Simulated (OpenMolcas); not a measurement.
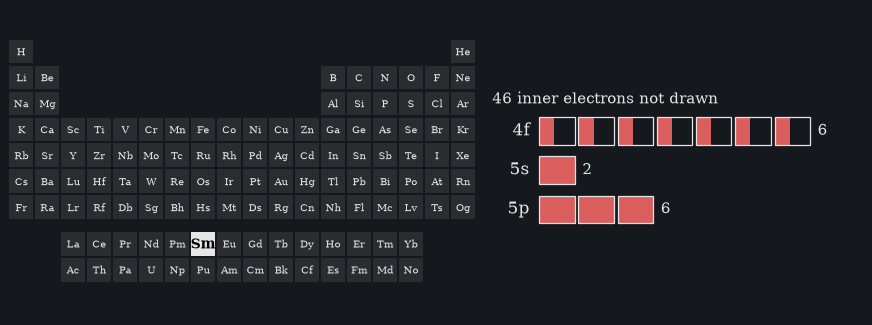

**Figure 1.** Left, the place of samarium in the periodic table; right, the outer shells of the leading configuration of the lowest level: a box for each of the 2l + 1 orbitals, shaded by the share of the shell that is filled, with the electron count at the right.

## Run report: Sm²⁺, multiconfigurational calculation (part 1 of 2)

System: Sm²⁺, among 6 point charges of −1 e at 2.55 Å, trigonal antiprism (D3d), axial distortion 0.95, whose field is part of the energies.
Method: state-averaged CASSCF, active space 6 electrons in the shell 4f, basis ANO-RCC-VDZP, DKH2 scalar Hamiltonian, spin-orbit coupling by RASSI with atomic mean-field integrals (OpenMolcas).

### Key numbers

- outcome: converged
- energy of the lowest spin-free term: −10420.37144 hartree
- energy of the lowest spin-orbit level: −10420.38456 hartree
- largest spread among components of a term: 0.3 cm⁻¹
- hardware: 1 thread of Arm Neoverse V2, 24 GiB of memory available, shared host
- wall time: 84 s

### Remarks

Without dynamic correlation the splittings between terms come out too large, often by 20 to 50 %. To bear in mind: high states of lower spin left out of the spin-orbit mixing; point charges have no covalency; spin-free states above about 44,000 cm⁻¹ are left out of the spin-orbit step.

### Input
```
&GATEWAY
Coord
1

Sm 0.0 0.0 0.0
Basis=ANO-RCC-VDZP
Group=XYZ
NoMove
AngMom=0.0 0.0 0.0
AMFI
XField
3 Angstrom 0
0.000000 2.009395 1.569978 -1.000000
1.740187 -1.004698 1.569978 -1.000000
1.740187 1.004698 -1.569978 -1.000000
&SEWARD
&RASSCF
FileOrb=start.orb
Symmetry=1
Spin=7
nActEl=6 0 0
Inactive=15 12
Ras2=0 7
CIRoot=7 7 1
SDav=7
CIMx=300
Iter=120 100
PrWF=0.3
OrbListing=Nothing
MaxOrb=0
>>> COPY $Project.JobIph JOB001
&RASSCF
FileOrb=start.orb
Symmetry=1
Spin=5
nActEl=6 0 0
Inactive=15 12
Ras2=0 7
CIRoot=140 140 1
SDav=140
CIMx=300
Iter=120 100
PrWF=0.3
OrbListing=Nothing
MaxOrb=0
CIOnly
>>> COPY $Project.JobIph JOB002
&RASSCF
FileOrb=start.orb
Symmetry=1
Spin=3
nActEl=6 0 0
Inactive=15 12
Ras2=0 7
CIRoot=162 162 1
SDav=588
CIMx=300
Iter=120 100
PrWF=0.3
OrbListing=Nothing
MaxOrb=0
CIOnly
>>> COPY $Project.JobIph JOB003
&RASSCF
FileOrb=start.orb
Symmetry=1
Spin=1
nActEl=6 0 0
Inactive=15 12
Ras2=0 7
CIRoot=162 162 1
SDav=490
CIMx=300
Iter=120 100
PrWF=0.3
OrbListing=Nothing
MaxOrb=0
CIOnly
>>> COPY $Project.JobIph JOB004
&RASSI
NrOfJobIphs=3 7 86 76
1 2 3 4 5 6 7
1 2 3 4 5 6 7 8 9 10 11 12 13 14 15 16 17 18 19 20 21 22 23 24 25 26 27
28 29 30 31 32 33 34 35 36 37 38 39 40 41 42 43 44 45 46 47 48 49 50 51
52 53 54 55 56 57 58 59 60 61 62 63 64 65 66 67 68 69 70 71 72 73 74 75
76 77 78 79 80 81 82 83 84 85 86
1 2 3 4 5 6 7 8 9 10 11 12 13 14 15 16 17 18 19 20 21 22 23 24 25 26 27
28 29 30 31 32 33 34 35 36 37 38 39 40 41 42 43 44 45 46 47 48 49 50 51
52 53 54 55 56 57 58 59 60 61 62 63 64 65 66 67 68 69 70 71 72 73 74 75
76
IphNames
JOB001
JOB002
JOB003
EJob
SpinOrbit
DIPRint=1.0
SOCoupling=1000.0
Subsets=2
Property=9
'ANGMOM' 1 'ANGMOM' 2 'ANGMOM' 3 'MLTPL  1' 1 'MLTPL  1' 2 'MLTPL  1' 3
'AMFI' 1 'AMFI' 2 'AMFI' 3
SOProperty=3
'ANGMOM' 1 'ANGMOM' 2 'ANGMOM' 3
```

The file start.orb holds starting orbitals from an earlier step. A driver script formed the levels outside the program, from RASSI's spin-orbit matrix and the active-space energies, averaged over the components of each term or state.

Run as:
```bash
OMP_NUM_THREADS=1 MOLCAS_MEM=2252 MOLCAS_PROJECT=a pymolcas a.inp > a.log  # once for each step of the input, in one work folder
```

### Log (extracts)
```
--- SEWARD ---
Basis set label: SM.ANO-RCC...7S6P4D2F1G.

      Electronic valence basis set:
      ------------------
      Associated Effective Charge  62.000000 au
      Associated Actual Charge     62.000000 au
      Nuclear Model: Point charge

      Shell  nPrim  nBasis  Cartesian Spherical Contaminant
         s      25       7        X
         p      22       6        X
         d      15       4                 X
         f      11       2                 X
         g       4       1                 X
                  Relativistic Douglas-Kroll-Hess integrals:
                    - DKH order of Hamiltonian: 2
                    - DKH order of Properties : 0
                  Atomic mean-field integrals
--- RASSCF ---
Wave function specifications:
      -----------------------------

      Number of closed shell electrons          54
      Number of electrons in active shells       6
      Max number of holes in RAS1 space          0
      Max nr of electrons in RAS3 space          0
      Number of inactive orbitals               27
      Number of active orbitals                  7
      Number of secondary orbitals              34
      Spin quantum number                      3.0
      State symmetry                             1
Orbital specifications:
      -----------------------

      Symmetry species                           1   2
                                                ag  au
      Frozen orbitals                            0   0
      Inactive orbitals                         15  12
      Active orbitals                            0   7
      RAS1 orbitals                              0   0
      RAS2 orbitals                              0   7
      RAS3 orbitals                              0   0
      Secondary orbitals                        21  13
      Deleted orbitals                           0   0
      Number of basis functions                 36  32
      Number of CSFs                             7
      Number of root(s) required                 7
      Iter CI   SX   CI       RASSCF       Energy    max ROT     max BLB   max BLB  Level Ln srch  Step   QN
          iter iter root      energy       change     param      element    value   shift minimum  type update
 Nr of preliminary CI iterations:   1
      Total energies have been shifted. Add               -10000.00 au
        1   1    9    0  -420.36293738    0.00E+00  -2.59E-02   10  23 2  5.67E-02*  0.55   0.00    SX    NO
        2   1    9    0  -420.36768952   -4.75E-03* -1.57E-02    7  23 2  3.83E-02*  0.45   0.00    SX    NO
        3   1    8    0  -420.36921249   -1.52E-03*  1.12E-02   12  25 1  2.49E-02*  0.52   0.00    SX    NO
        4   1    8    0  -420.36996529   -7.53E-04* -7.43E-03   14  27 1 -1.74E-02*  0.47   0.00    SX    NO
        5   1    8    0  -420.37028027   -3.15E-04*  3.00E-03   12  25 1  1.18E-02*  0.50   0.59    LS   YES
        6   1    7    0  -420.37057234   -2.92E-04*  3.39E-04   12  22 2  1.09E-03*  0.49   1.02    QN   YES
        7   1    6    0  -420.37057413   -1.79E-06*  2.07E-04   12  22 2  5.09E-04*  0.49   1.61    LS   YES
        8   1    6    0  -420.37057443   -3.01E-07* -4.82E-05   12  22 2  1.55E-04*  0.49   1.00    QN   YES
        9   1    5    0  -420.37057447   -4.32E-08* -6.83E-06   12  22 2  1.88E-05   0.49   1.08    QN   YES
       10   1    4    0  -420.37057448   -6.46E-10  -1.37E-06   15  16 1 -5.13E-06   0.49   1.22    QN   YES
      Convergence after 10 iterations
       11   1    4    0  -420.37057448   -5.28E-11  -1.37E-06   10  20 2 -8.18E-07   0.49   1.22    QN   YES
      Natural orbitals and occupation numbers for root  1
      sym 2:   1.000000   1.000000   1.000000   1.000000   1.000000   0.000000   1.000000
      Natural orbitals and occupation numbers for root  2
      sym 2:   1.000000   0.000000   1.000000   1.000000   1.000000   1.000000   1.000000
      Natural orbitals and occupation numbers for root  3
      sym 2:   1.000000   1.000000   0.000000   1.000000   1.000000   1.000000   1.000000
::    RASSCF root number  1 Total energy: -10420.37144220
::    RASSCF root number  2 Total energy: -10420.37144220
::    RASSCF root number  3 Total energy: -10420.37129742
::    RASSCF root number  4 Total energy: -10420.37069014
::    RASSCF root number  5 Total energy: -10420.37069014
::    RASSCF root number  6 Total energy: -10420.36938407
::    RASSCF root number  7 Total energy: -10420.36907515
--- RASSCF ---
Wave function specifications:
      -----------------------------

      Number of closed shell electrons          54
      Number of electrons in active shells       6
      Max number of holes in RAS1 space          0
      Max nr of electrons in RAS3 space          0
      Number of inactive orbitals               27
      Number of active orbitals                  7
      Number of secondary orbitals              34
      Spin quantum number                      2.0
      State symmetry                             1
Orbital specifications:
      -----------------------

      Symmetry species                           1   2
                                                ag  au
      Frozen orbitals                            0   0
      Inactive orbitals                         15  12
      Active orbitals                            0   7
      RAS1 orbitals                              0   0
      RAS2 orbitals                              0   7
      RAS3 orbitals                              0   0
      Secondary orbitals                        21  13
      Deleted orbitals                           0   0
      Number of basis functions                 36  32
      Number of CSFs                           140
      Number of root(s) required               140
      Iter CI   SX   CI       RASSCF       Energy    max ROT     max BLB   max BLB  Level Ln srch  Step   QN
          iter iter root      energy       change     param      element    value   shift minimum  type update
 Nr of preliminary CI iterations:   1
        1   1    0    0-10420.17036974    0.00E+00   0.00E+00   18  31 2 -1.77E-02*  0.00   0.00    SX    NO
      Natural orbitals and occupation numbers for root  1
      sym 2:   0.952914   0.807887   0.828951   0.819483   0.828951   0.807887   0.953927
      Natural orbitals and occupation numbers for root  2
      sym 2:   0.951852   0.800446   0.810786   0.823788   0.950803   0.834965   0.827360
      Natural orbitals and occupation numbers for root  3
      sym 2:   0.813677   0.907577   0.926387   0.916062   0.784810   0.772386   0.879100
::    RASSCF root number  1 Total energy: -10420.27221855
::    RASSCF root number  2 Total energy: -10420.27202252
::    RASSCF root number  3 Total energy: -10420.27202252
::    RASSCF root number  4 Total energy: -10420.27169183
::    RASSCF root number  5 Total energy: -10420.27169183
::    RASSCF root number  6 Total energy: -10420.25837958
::    RASSCF root number  7 Total energy: -10420.25837958
::    RASSCF root number  8 Total energy: -10420.25822744
::    RASSCF root number  9 Total energy: -10420.25816199
::    RASSCF root number 10 Total energy: -10420.25816199
::    RASSCF root number 11 Total energy: -10420.25789583
::    RASSCF root number 12 Total energy: -10420.25789583
::    RASSCF root number 13 Total energy: -10420.25783187
::    RASSCF root number 14 Total energy: -10420.25750351
::    RASSCF root number 15 Total energy: -10420.25750351
::    RASSCF root number 16 Total energy: -10420.25743471
::    RASSCF root number 17 Total energy: -10420.25658943
::    RASSCF root number 18 Total energy: -10420.25658943
::    RASSCF root number 19 Total energy: -10420.25655205
::    RASSCF root number 20 Total energy: -10420.25653105
::    RASSCF root number 21 Total energy: -10420.25653105
::    RASSCF root number 22 Total energy: -10420.25646862
::    RASSCF root number 23 Total energy: -10420.25277821
::    RASSCF root number 24 Total energy: -10420.25267611
::    RASSCF root number 25 Total energy: -10420.25267611
::    RASSCF root number 26 Total energy: -10420.25251103
::    RASSCF root number 27 Total energy: -10420.25251102
::    RASSCF root number 28 Total energy: -10420.25250097
::    RASSCF root number 29 Total energy: -10420.25204793
::    RASSCF root number 30 Total energy: -10420.25159374
--- RASSCF ---
Wave function specifications:
      -----------------------------

      Number of closed shell electrons          54
      Number of electrons in active shells       6
      Max number of holes in RAS1 space          0
      Max nr of electrons in RAS3 space          0
      Number of inactive orbitals               27
      Number of active orbitals                  7
      Number of secondary orbitals              34
      Spin quantum number                      1.0
      State symmetry                             1
Orbital specifications:
      -----------------------

      Symmetry species                           1   2
                                                ag  au
      Frozen orbitals                            0   0
      Inactive orbitals                         15  12
      Active orbitals                            0   7
      RAS1 orbitals                              0   0
      RAS2 orbitals                              0   7
      RAS3 orbitals                              0   0
      Secondary orbitals                        21  13
      Deleted orbitals                           0   0
      Number of basis functions                 36  32
      Number of CSFs                           588
      Number of root(s) required               162
      Iter CI   SX   CI       RASSCF       Energy    max ROT     max BLB   max BLB  Level Ln srch  Step   QN
          iter iter root      energy       change     param      element    value   shift minimum  type update
 Nr of preliminary CI iterations:   1
        1   1    0    0-10420.16409006    0.00E+00   0.00E+00   19  32 2 -1.94E-02*  0.00   0.00    SX    NO
      Natural orbitals and occupation numbers for root  1
      sym 2:   0.866917   0.837915   0.873568   0.850973   0.860462   0.838448   0.871717
      Natural orbitals and occupation numbers for root  2
      sym 2:   0.860043   0.840110   0.867662   0.850971   0.874311   0.836470   0.870433
      Natural orbitals and occupation numbers for root  3
      sym 2:   0.867094   0.838722   0.866403   0.839907   0.866403   0.839907   0.881563
::    RASSCF root number  1 Total energy: -10420.18848811
::    RASSCF root number  2 Total energy: -10420.18848811
::    RASSCF root number  3 Total energy: -10420.18847644
::    RASSCF root number  4 Total energy: -10420.18377745
::    RASSCF root number  5 Total energy: -10420.18377745
::    RASSCF root number  6 Total energy: -10420.18372636
::    RASSCF root number  7 Total energy: -10420.18372635
::    RASSCF root number  8 Total energy: -10420.18372635
::    RASSCF root number  9 Total energy: -10420.18372632
::    RASSCF root number 10 Total energy: -10420.18360787
::    RASSCF root number 11 Total energy: -10420.18360787
::    RASSCF root number 12 Total energy: -10420.18350012
::    RASSCF root number 13 Total energy: -10420.18350012
::    RASSCF root number 14 Total energy: -10420.18336826
::    RASSCF root number 15 Total energy: -10420.18335173
::    RASSCF root number 16 Total energy: -10420.18321183
::    RASSCF root number 17 Total energy: -10420.18321183
::    RASSCF root number 18 Total energy: -10420.18308724
::    RASSCF root number 19 Total energy: -10420.18308724
::    RASSCF root number 20 Total energy: -10420.18303129
::    RASSCF root number 21 Total energy: -10420.18280339
::    RASSCF root number 22 Total energy: -10420.18278209
::    RASSCF root number 23 Total energy: -10420.18278209
::    RASSCF root number 24 Total energy: -10420.18275334
::    RASSCF root number 25 Total energy: -10420.18275333
::    RASSCF root number 26 Total energy: -10420.18274254
::    RASSCF root number 27 Total energy: -10420.17990850
::    RASSCF root number 28 Total energy: -10420.17989893
::    RASSCF root number 29 Total energy: -10420.17976155
::    RASSCF root number 30 Total energy: -10420.17976155
--- RASSCF ---
Wave function specifications:
      -----------------------------

      Number of closed shell electrons          54
      Number of electrons in active shells       6
      Max number of holes in RAS1 space          0
      Max nr of electrons in RAS3 space          0
      Number of inactive orbitals               27
      Number of active orbitals                  7
      Number of secondary orbitals              34
      Spin quantum number                      0.0
      State symmetry                             1
Orbital specifications:
      -----------------------

      Symmetry species                           1   2
                                                ag  au
      Frozen orbitals                            0   0
      Inactive orbitals                         15  12
      Active orbitals                            0   7
      RAS1 orbitals                              0   0
      RAS2 orbitals                              0   7
      RAS3 orbitals                              0   0
      Secondary orbitals                        21  13
      Deleted orbitals                           0   0
      Number of basis functions                 36  32
      Number of CSFs                           490
      Number of root(s) required               162
      Iter CI   SX   CI       RASSCF       Energy    max ROT     max BLB   max BLB  Level Ln srch  Step   QN
          iter iter root      energy       change     param      element    value   shift minimum  type update
 Nr of preliminary CI iterations:   1
        1   1    0    0-10420.11693540    0.00E+00   0.00E+00   19  32 2 -2.34E-02*  0.00   0.00    SX    NO
      Natural orbitals and occupation numbers for root  1
      sym 2:   0.856237   0.841784   0.869340   0.850736   0.869340   0.841784   0.870779
      Natural orbitals and occupation numbers for root  2
      sym 2:   1.052106   0.513241   1.052960   0.894996   0.957454   0.511550   1.017693
      Natural orbitals and occupation numbers for root  3
      sym 2:   1.052964   0.511559   1.052102   0.894996   0.957454   0.513231   1.017694
::    RASSCF root number  1 Total energy: -10420.15074127
::    RASSCF root number  2 Total energy: -10420.14739811
::    RASSCF root number  3 Total energy: -10420.14739811
::    RASSCF root number  4 Total energy: -10420.14738348
::    RASSCF root number  5 Total energy: -10420.14738330
::    RASSCF root number  6 Total energy: -10420.14737996
::    RASSCF root number  7 Total energy: -10420.14737996
::    RASSCF root number  8 Total energy: -10420.14691463
::    RASSCF root number  9 Total energy: -10420.14691446
::    RASSCF root number 10 Total energy: -10420.14684152
::    RASSCF root number 11 Total energy: -10420.14684152
::    RASSCF root number 12 Total energy: -10420.14671180
::    RASSCF root number 13 Total energy: -10420.14671180
::    RASSCF root number 14 Total energy: -10420.14652734
::    RASSCF root number 15 Total energy: -10420.14652153
::    RASSCF root number 16 Total energy: -10420.14635232
::    RASSCF root number 17 Total energy: -10420.14635232
::    RASSCF root number 18 Total energy: -10420.14619150
::    RASSCF root number 19 Total energy: -10420.14619150
::    RASSCF root number 20 Total energy: -10420.14606949
::    RASSCF root number 21 Total energy: -10420.14601139
::    RASSCF root number 22 Total energy: -10420.14591685
::    RASSCF root number 23 Total energy: -10420.14591685
::    RASSCF root number 24 Total energy: -10420.14583895
::    RASSCF root number 25 Total energy: -10420.14583895
::    RASSCF root number 26 Total energy: -10420.14581150
::    RASSCF root number 27 Total energy: -10420.14192382
::    RASSCF root number 28 Total energy: -10420.14192382
::    RASSCF root number 29 Total energy: -10420.14171905
::    RASSCF root number 30 Total energy: -10420.14171326
```

(Continued in part 2.)
